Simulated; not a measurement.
**SiC: field-gradient calculation**

SiC (12 atoms in the cell), computed with DFT, PBE, plane waves, PAW, no spin polarisation.

The structure derives from a Materials Project entry. Figures and captions count atoms from 1; the log counts them from 0 in places.

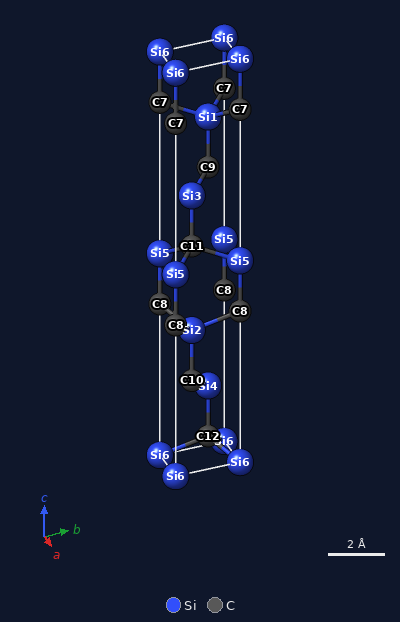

*The structure (ball-and-stick view of the cell of the calculation, seen slightly off an axis; atoms are numbered from 1 in the order of the input).*

## The input
```yaml
crystal:
  lattice:
    - [3.0766210102, 0.0, 0.0]
    - [-1.5383105051, 2.6644319527, 0.0]
    - [0.0, 0.0, 15.09808432]
  atoms:
    - { symbol: Si, position: [0.3333333333, 0.6666666667, 0.83298615] }
    - { symbol: Si, position: [0.6666666667, 0.3333333333, 0.33298615] }
    - { symbol: Si, position: [0.6666666667, 0.3333333333, 0.6665006] }
    - { symbol: Si, position: [0.3333333333, 0.6666666667, 0.1665006] }
    - { symbol: Si, position: [0.0, 0.0, 0.49972942] }
    - { symbol: Si, position: [0.0, 0.0, 0.99972942] }
    - { symbol: C, position: [0.0, 0.0, 0.87436641] }
    - { symbol: C, position: [0.0, 0.0, 0.37436641] }
    - { symbol: C, position: [0.3333333333, 0.6666666667, 0.70799678] }
    - { symbol: C, position: [0.6666666667, 0.3333333333, 0.20799678] }
    - { symbol: C, position: [0.6666666667, 0.3333333333, 0.54152164] }
    - { symbol: C, position: [0.3333333333, 0.6666666667, 0.04152164] }
kpoints:
  mp_grid: { grid: [10, 10, 2] }
scf:
  occupations: { method: fermi_dirac, width: 0.02 }
  lower_state_search: "off"
hamiltonian:
  xc: pbe
  pseudopotentials: { kind: paw, frozen_core: stored }
output:
  forces: true
  stress: true
  populations: true
  efg: {}
  write_density: true
  write_potential: true
  elf: true
  volumetric_format: npy
```

Run as:
```bash
dft run input.yaml --threads 1 --pin off --max-ram 3072MiB --backend cpu --events-out ev --progress --plain --runs-dir out
```

## The program's output
```
Engine: dft, x86_64-unknown-linux-gnu
Pseudopotentials: kind: paw
Pseudopotential: Si, paw, valence charge 4, recommended cutoff 420 eV (normal), Si.paw
Pseudopotential: C, paw, valence charge 4, recommended cutoff 420 eV (normal), C.paw
Functional definition: PBE
  parameter kappa = 0.804
  parameter beta = 0.06672455060314922
  exchange = pbe_x(kappa = kappa, mu = beta*pi^2/3)
  correlation = pbe_c(beta = beta)
Crystal: 12 atoms, lattice volume = 123.766 Å³
Basis set: ecut = 420 eV, 2415 PW (Γ), exchange–correlation on 48×48×216 points (8 copies of the dense FFT grid, shifted against one another)
Bands: 36, of which v1, the nominal top of the filled ones, is band 24 counted from 1 (23 counted from 0)
Symmetry: 12 space group operations
Space group: P63mc (ITA 186), of the structure as read, at distance tolerance 5.0e-5 Å
k-points: 28 of 200
Non-local potential: Si, projectors of the file, l = 0: 2, l = 1: 2, l = 2: 2
Non-local potential: C, projectors of the file, l = 0: 2, l = 1: 2, l = 2: 1
PAW form: soft (Blöchl's): semilocal exchange-correlation on the pseudo side does not see the compensation charge
PAW one-centre angular grid: Si, 110 points (default); XC on 64 Gauss nodes
PAW one-centre angular grid: C, 110 points (default); XC on 64 Gauss nodes
Initial density: superposition of atomic densities (neutral atoms: chi_scale 0, normalization atom), corrected by the library's trained network
Initial wavefunctions: pseudopotential atomic-orbital guess
Functional: x = pbe(κ = 0.804, μ = 0.2195149727645171), c = pbe(β = 0.06672455060314922)
SCF iter   1: F=—  HF=-5322.942556 eV  |F-HF|=—  |Δ(HF+E_count)|=         —  Δρ=2.63e-3  dr2=8.98e-3  ethr=1.77e-3  ⟨swp⟩=6.9  Hψ=5250  notcnv=0  defer=11
preconditioner: auto → none  [insulator: Δε(μ)=2.000 eV  Ē_g=11.965 eV  σ=0.020 eV  W_gap=1.00  n_scr=10 (ndim 8)  ℏωp=23.1 eV  f_vac=0.000  D(μ)=0.00/eV (n_scr^D=0)  ε∞_Penn≈4.7]
SCF iter   2: F=—  HF=-5322.942140 eV  |F-HF|=—  |Δ(HF+E_count)|=   4.17e-4  Δρ=7.27e-4  dr2=2.95e-4  ethr=1.87e-5  ⟨swp⟩=2.2  Hψ=1969  notcnv=0  defer=180
SCF iter   3: F=—  HF=-5322.942450 eV  |F-HF|=—  |Δ(HF+E_count)|=   3.11e-4  Δρ=2.91e-4  dr2=4.19e-5  ethr=6.14e-7  ⟨swp⟩=2.6  Hψ=1539  notcnv=0  defer=180
SCF iter   4: F=—  HF=-5322.942513 eV  |F-HF|=—  |Δ(HF+E_count)|=   6.28e-5  Δρ=3.74e-5  dr2=4.10e-6  ethr=8.74e-8  ⟨swp⟩=2.0  Hψ=1489  notcnv=0  defer=180
SCF iter   5: F=—  HF=-5322.942513 eV  |F-HF|=—  |Δ(HF+E_count)|=   1.30e-7  Δρ=1.36e-5  dr2=1.62e-7  ethr=8.54e-9  ⟨swp⟩=2.1  Hψ=1297  notcnv=0  defer=180
SCF iter   6: F=-5322.942514 eV  HF=-5322.942514 eV  |F-HF|=4.74e-9  |Δ(HF+E_count)|=   2.33e-7  Δρ=2.92e-6  dr2=7.66e-9  ethr=2.08e-10  ⟨swp⟩=14.6  Hψ=7119  notcnv=0
SCF 1 converged in 6 iterations: F = -5322.942514 eV  dr2 = 7.66e-9
  greatest PAW one-centre occupation: 0.646 electrons in one spin orbital (limit 2), on the C atom at site 6 (counted from 0), in its partial waves of l = 0
SCF converged after 6 iterations
Free energy (F): -5322.942514 eV
Harris-Foulkes:  -5322.942514 eV  (|F-HF|=4.74e-9)
Internal energy: -5322.942514 eV  (E = F + TS)
E sigma→0 (E₀):  -5322.942514 eV
Fermi energy:    10.573562 eV
--- Per-component energies (eV) ---
  E_band       = 173.618780
  E_kinetic    = 815.348715
  E_local      = -626.891243  (includes V_loc(G=0)·N_el)
  E_nonlocal   = 311.282075
  E_hartree    = 192.977045
  E_xc         = -633.402352
  E_vxc        = -656.722725  (∫ρ·V_xc dr)
  E_paw        = -3672.608764  (= ΣΔE_a)
  E_vpaw       = -55.352094  (= ΣTr[D̂ρ^β])
  E_aug_tail   = 0.000083  (compensation charges beyond the density's cutoff)
  E_ewald      = -1709.648071
  E_smearing   = -0.000000  (= −TS)
  E_closure    = -0.000000  (closes the sum)
  Σ components = -5322.942514   (vs F -5322.942514, Δ=0.00e0)
--- Forces (eV/Å), atoms counted from 1 ---
  atom   1  Si     0.00000000    -0.00000000     0.00236398
  atom   2  Si     0.00000000     0.00000000     0.00236398
  atom   3  Si     0.00000000    -0.00000000     0.00098561
  atom   4  Si     0.00000000     0.00000000     0.00098561
  atom   5  Si    -0.00000000    -0.00000000    -0.00876091
  atom   6  Si    -0.00000000     0.00000000    -0.00876091
  atom   7  C     -0.00000000     0.00000000     0.00616897
  atom   8  C     -0.00000000    -0.00000000     0.00616897
  atom   9  C      0.00000000     0.00000000     0.00074065
  atom  10  C      0.00000000    -0.00000000     0.00074065
  atom  11  C      0.00000000     0.00000000    -0.00151828
  atom  12  C      0.00000000    -0.00000000    -0.00151828
  max |Σ_I F_I| component: 4.00e-5 eV/Å
--- Stress (GPa, compression-positive) ---
        3.951537       0.000000      -0.000000
        0.000000       3.951537      -0.000000
       -0.000000       0.000000       3.852715
  P = ⅓ Tr σ = 3.9186 GPa (39.186 kbar)
--- PAW observables at the nuclei: V_zz in 10²¹ V/m², potentials from the cell's mean, atoms counted from 1 ---
  atom   1  Si V_zz =    +0.231112   η = 0.0000   by run symmetry: allowed
            electrostatic potential = -1362.236785 V   contact ρ = none
  atom   2  Si V_zz =    +0.231112   η = 0.0000   by run symmetry: allowed
            electrostatic potential = -1362.236785 V   contact ρ = none
  atom   3  Si V_zz =    +0.192458   η = 0.0000   by run symmetry: allowed
            electrostatic potential = -1362.227430 V   contact ρ = none
  atom   4  Si V_zz =    +0.192458   η = 0.0000   by run symmetry: allowed
            electrostatic potential = -1362.227430 V   contact ρ = none
  atom   5  Si V_zz =    -0.059867   η = 0.0000   by run symmetry: allowed
            electrostatic potential = -1362.174679 V   contact ρ = none
  atom   6  Si V_zz =    -0.059867   η = 0.0000   by run symmetry: allowed
            electrostatic potential = -1362.174679 V   contact ρ = none
  atom   7  C  V_zz =    +0.206007   η = 0.0000   by run symmetry: allowed
            electrostatic potential = -418.752192 V   contact ρ = none
  atom   8  C  V_zz =    +0.206007   η = 0.0000   by run symmetry: allowed
            electrostatic potential = -418.752192 V   contact ρ = none
  atom   9  C  V_zz =    +0.018305   η = 0.0000   by run symmetry: allowed
            electrostatic potential = -418.732020 V   contact ρ = none
  atom  10  C  V_zz =    +0.018305   η = 0.0000   by run symmetry: allowed
            electrostatic potential = -418.732020 V   contact ρ = none
  atom  11  C  V_zz =    +0.054269   η = 0.0000   by run symmetry: allowed
            electrostatic potential = -418.669537 V   contact ρ = none
  atom  12  C  V_zz =    +0.054269   η = 0.0000   by run symmetry: allowed
            electrostatic potential = -418.669537 V   contact ρ = none
--- Band table (eV; the first three rows and the last of 28) ---
  k-point 0: bands = ["-5.9166", "-5.3941", "-5.3579", "-3.8604", "-3.8307", "-2.3394", "0.9612", "3.3111", "3.3506", "7.1338", "7.1620", "8.4187", "8.4187", "8.6057", "8.6057", "8.7143", "8.7143", "9.1820", "9.1820", "9.2637", "9.2637", "9.5287", "9.5649", "9.5649", "14.7674", "14.9371", "15.3471", "15.8561", "15.8861", "16.2569", "16.5024", "16.5024", "16.7353", "16.7353", "16.9462", "17.0320"]
  k-point 1: bands = ["-5.7806", "-5.7806", "-4.7179", "-4.7179", "-2.8845", "-2.8845", "1.7259", "1.7259", "5.2196", "5.2196", "8.4780", "8.4780", "8.4780", "8.4780", "8.7985", "8.7985", "8.9276", "8.9276", "8.9276", "8.9276", "9.4692", "9.4692", "9.4692", "9.4692", "14.8340", "14.8340", "15.5786", "15.5786", "16.2445", "16.2445", "16.5960", "16.5960", "16.5960", "16.5960", "16.9539", "16.9539"]
  k-point 2: bands = ["-5.7425", "-5.2226", "-5.1858", "-3.6976", "-3.6675", "-2.1933", "1.1204", "3.4224", "3.4625", "7.0379", "7.0831", "7.4791", "7.7889", "7.8843", "8.0903", "8.3482", "8.4231", "8.5639", "8.6412", "8.9492", "9.0452", "9.1037", "9.4185", "9.4924", "15.0386", "15.2837", "15.4404", "15.9450", "16.0918", "16.1738", "16.4380", "16.5536", "16.7703", "16.8747", "17.0024", "17.0177"]
  k-point 27: bands = ["-1.7924", "-1.7924", "-1.3059", "-1.3059", "-0.9727", "-0.9727", "2.0331", "2.0331", "2.3527", "2.3527", "2.7339", "2.7339", "3.8460", "3.8460", "4.4981", "4.4981", "4.9727", "4.9727", "6.2100", "6.2100", "7.1449", "7.1449", "7.3776", "7.3776", "13.2650", "13.2650", "13.8602", "13.8602", "15.2903", "15.2903", "16.7581", "16.7581", "18.0033", "18.0033", "18.6373", "18.6373"]
--- Löwdin populations: 12 sites ---
  site symbol       q [e]
     0     Si      2.9287
     1     Si      2.9287
     2     Si      2.9420
     3     Si      2.9420
     4     Si      2.9417
     5     Si      2.9417
     6      C      4.9927
     7      C      4.9927
     8      C      4.9797
     9      C      4.9797
    10      C      4.9821
    11      C      4.9821
  spilling = 0.009713 (of n_electrons = 48.000000)
```

## File populations.tsv
```
# site	symbol	l	j	q
# orbitals = lowdin
# n_electrons = 48.000000
# spilling = 0.009713
0	Si	0_3S	-	0.903236
0	Si	1_3P	-	2.025503
1	Si	0_3S	-	0.903236
1	Si	1_3P	-	2.025503
2	Si	0_3S	-	0.905231
2	Si	1_3P	-	2.036759
3	Si	0_3S	-	0.905231
3	Si	1_3P	-	2.036759
4	Si	0_3S	-	0.907632
4	Si	1_3P	-	2.034092
5	Si	0_3S	-	0.907632
5	Si	1_3P	-	2.034092
6	C	0_2S	-	1.161222
6	C	1_2P	-	3.831483
7	C	0_2S	-	1.161222
7	C	1_2P	-	3.831483
8	C	0_2S	-	1.157233
8	C	1_2P	-	3.822448
9	C	0_2S	-	1.157233
9	C	1_2P	-	3.822448
10	C	0_2S	-	1.158407
10	C	1_2P	-	3.823645
11	C	0_2S	-	1.158407
11	C	1_2P	-	3.823645
```

## File rho_z.tsv
```
# z_ang	rho[e/angstrom^3]
# format = dft-planar-average/11
# lattice	3.076621010	0.000000000	0.000000000
# lattice	-1.538310505	2.664431953	0.000000000
# lattice	0.000000000	0.000000000	15.098084320
# sites	12
# site	14	0.000000000	1.776287968	12.576495130
# site	14	1.538310505	0.888143984	5.027452970
# site	14	1.538310505	0.888143984	10.062882258
# site	14	0.000000000	1.776287968	2.513840098
# site	14	0.000000000	0.000000000	7.544956920
# site	14	0.000000000	0.000000000	15.093999080
# site	6	0.000000000	0.000000000	13.201257785
# site	6	0.000000000	0.000000000	5.652215625
# site	6	0.000000000	1.776287968	10.689395083
# site	6	1.538310505	0.888143984	3.140352923
# site	6	1.538310505	0.888143984	8.175939382
# site	6	0.000000000	1.776287968	0.626897222
0.000000	4.152100e-1
0.139797	5.039869e-1
0.279594	5.809615e-1
0.419391	6.248858e-1
0.559188	6.245309e-1
0.698985	5.859747e-1
0.838782	5.238543e-1
0.978580	4.500238e-1
1.118377	3.748909e-1
1.258174	3.094593e-1
1.397971	2.610431e-1
1.537768	2.310074e-1
1.677565	2.162648e-1
1.817362	2.125752e-1
1.957159	2.183952e-1
2.096956	2.370511e-1
2.236753	2.748576e-1
2.376550	3.358991e-1
2.516347	4.171526e-1
2.656144	5.062146e-1
2.795942	5.830131e-1
2.935739	6.262410e-1
3.075536	6.249524e-1
3.215333	5.856216e-1
3.355130	5.230064e-1
3.494927	4.489311e-1
3.634724	3.738428e-1
3.774521	3.087157e-1
3.914318	2.607196e-1
4.054115	2.310783e-1
4.193912	2.166200e-1
4.333709	2.131064e-1
4.473506	2.190795e-1
4.613304	2.379906e-1
4.753101	2.762409e-1
4.892898	3.378989e-1
5.032695	4.197670e-1
5.172492	5.091340e-1
5.312289	5.856965e-1
5.452086	6.281920e-1
5.591883	6.258170e-1
5.731680	5.850561e-1
5.871477	5.208567e-1
6.011274	4.456038e-1
6.151071	3.701313e-1
6.290868	3.052833e-1
6.430666	2.578959e-1
6.570463	2.289027e-1
6.710260	2.149562e-1
6.850057	2.117490e-1
6.989854	2.177598e-1
7.129651	2.363553e-1
7.269448	2.738783e-1
7.409245	3.344569e-1
7.549042	4.152100e-1
7.688839	5.039869e-1
7.828636	5.809615e-1
7.968433	6.248858e-1
8.108230	6.245309e-1
8.248028	5.859747e-1
8.387825	5.238543e-1
8.527622	4.500238e-1
8.667419	3.748909e-1
8.807216	3.094593e-1
8.947013	2.610431e-1
9.086810	2.310074e-1
9.226607	2.162648e-1
9.366404	2.125752e-1
9.506201	2.183952e-1
9.645998	2.370511e-1
9.785795	2.748576e-1
9.925592	3.358991e-1
10.065390	4.171526e-1
10.205187	5.062146e-1
10.344984	5.830131e-1
10.484781	6.262410e-1
10.624578	6.249524e-1
10.764375	5.856216e-1
10.904172	5.230064e-1
11.043969	4.489311e-1
11.183766	3.738428e-1
11.323563	3.087157e-1
11.463360	2.607196e-1
11.603157	2.310783e-1
11.742954	2.166200e-1
11.882752	2.131064e-1
12.022549	2.190795e-1
12.162346	2.379906e-1
12.302143	2.762409e-1
12.441940	3.378989e-1
12.581737	4.197670e-1
12.721534	5.091340e-1
12.861331	5.856965e-1
13.001128	6.281920e-1
13.140925	6.258170e-1
13.280722	5.850561e-1
13.420519	5.208567e-1
13.560316	4.456038e-1
13.700114	3.701313e-1
13.839911	3.052833e-1
13.979708	2.578959e-1
14.119505	2.289027e-1
14.259302	2.149562e-1
14.399099	2.117490e-1
14.538896	2.177598e-1
14.678693	2.363553e-1
14.818490	2.738783e-1
14.958287	3.344569e-1
```

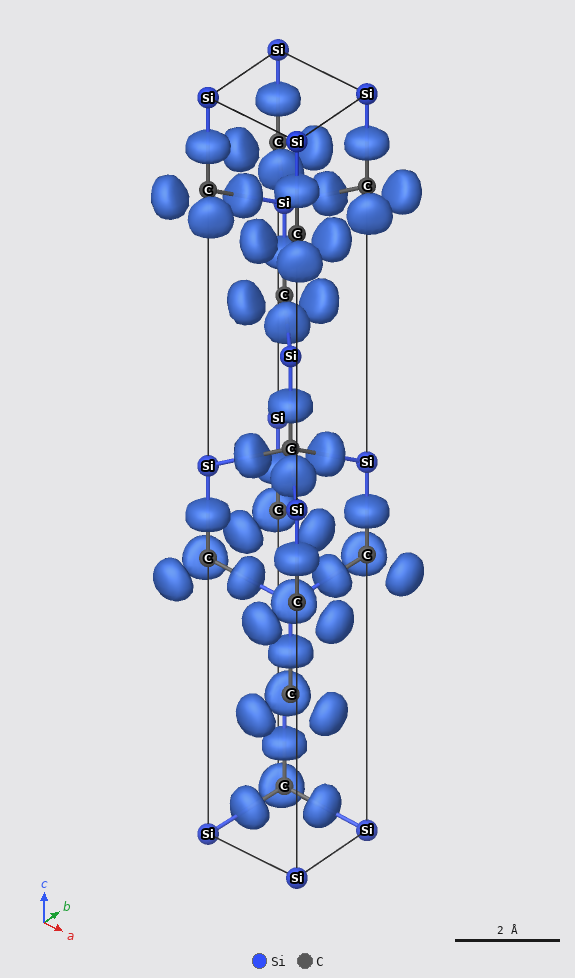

*Isosurface of the ELF at 0.85 (blue), seen slightly off an axis. Only the valence region is drawn (cores and ρ < 0.01 e/Å³ removed). Sticks mark near contacts. The outline is the cell set on symmetry axes.*

The ELF exceeds this value in 24 regions between bonded C–Si atoms (shared pairs), counted in one cell of 12 atoms. Along the contacts the grid gives the following. Si–C (1.88 Å): the ELF peaks at about 0.95 between the atoms (a shared electron pair). Core electrons are frozen (PAW), so the fields are smoothed inside the atomic spheres.

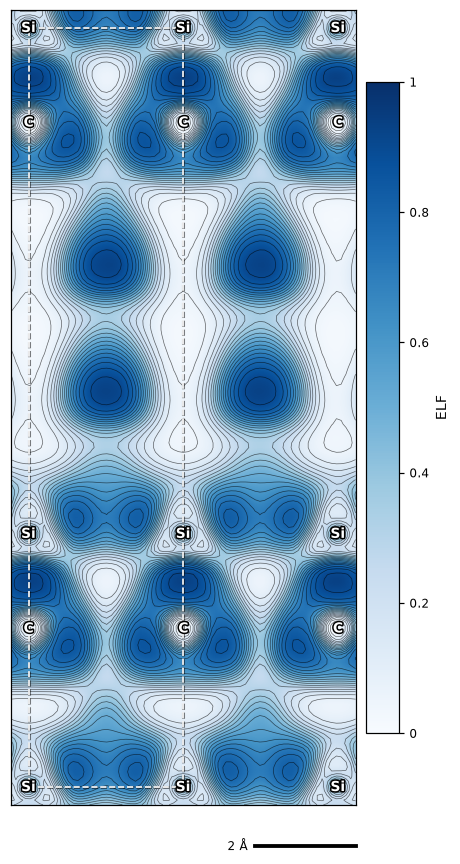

*ELF on the (010) plane of the conventional cell.*

The section cuts through Si and C sites.

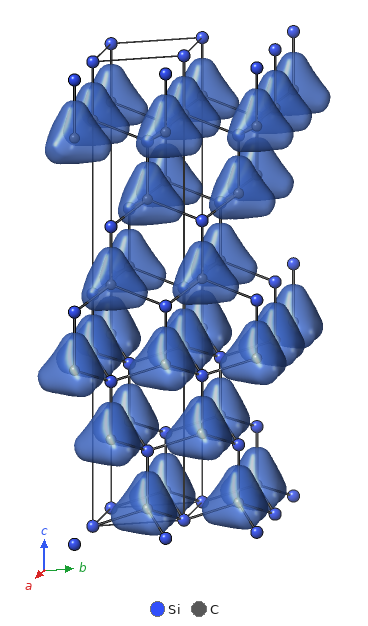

*Isosurface of the valence charge density (pseudo) at 0.6 e/Å³ (blue), seen slightly off an axis. Sticks mark near contacts. The outline is the cell set on symmetry axes.*

At this value the density breaks into separate islands; it holds about 45 % of the electrons treated as valence. On the grid the lowest density along these lines, outside the cores, is 0.71 e/Å³ (Si–C, 1.88 Å).

## Results in brief

- outcome: converged
- space group (tolerance 0.01 Å): P6₃mc (186)
- electrons treated: 48
- free energy: −5322.9425 eV
- Fermi energy: 10.574 eV
- gap on the k-point mesh: 2.03 eV
- pressure: 3.92 GPa
- field gradient V_zz (10²¹ V/m²): Si 0.23, Si 0.23, Si 0.19, Si 0.19, Si −0.0599, Si −0.0599, C 0.21, C 0.21 (the first 8 of 12 sites)
- largest force (length of the vector), held atoms and coordinates included: 0.009 eV/Å
- hardware: 1 thread of Intel Xeon @ 2.50GHz (Skylake/Cascade Lake), 64 GiB of memory available, shared host
- wall time: 13 s
- peak memory: 0.45 GiB

## Remarks

Settings chosen away from the usual ones: scf.lower_state_search = "off".
